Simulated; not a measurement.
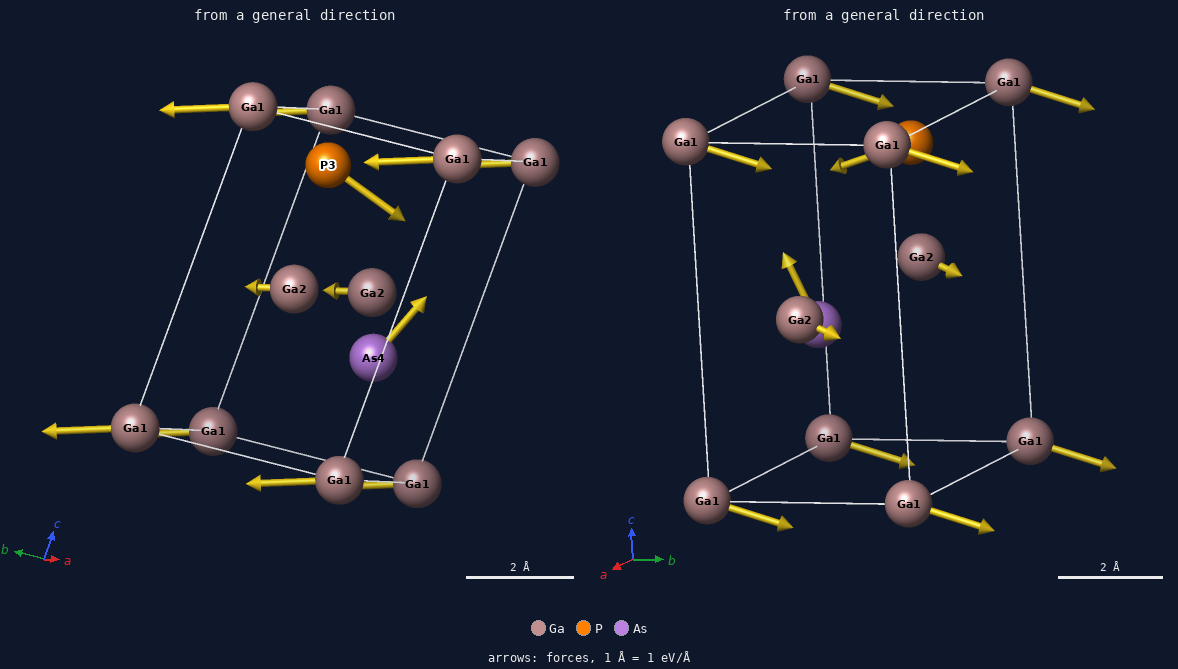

Spheres-only representation of a periodic structure, projected from two general directions. The cell (the run's own, in a reduced setting) is drawn as a box. The arrows are the computed forces on the atoms.

System: Ga$_{2}$AsP. Run with DFT PBEsol, scalar-relativistic, plane waves, PAW and these settings: an energy cutoff of 420 eV, k-points about 0.16 Å⁻¹ apart, Gaussian smearing of 0.05 eV, no spin polarisation.

Q: Judging by the arrows, is the geometry relaxed?

A: No. The atoms still feel forces of up to about 1.4 eV/Å, far above a usual threshold of 0.01 to 0.03 eV/Å.

Q: List the mean force on each species.

A: Mean magnitudes: about Ga 0.95 eV/Å, As 1.1 eV/Å, P 1.4 eV/Å.

The structure was taken from a structure listed in the Materials Project. The cell was then strained or its atoms displaced on purpose. It was the input of a calculation with the program.

Cost: the PBEsol single point behind this (4 atoms in its input) took 43 s of wall time on 2 threads of Intel Xeon 6975P-C (Granite Rapids), with a peak memory of 1.7 GiB. The host was shared, and the program was a development build.
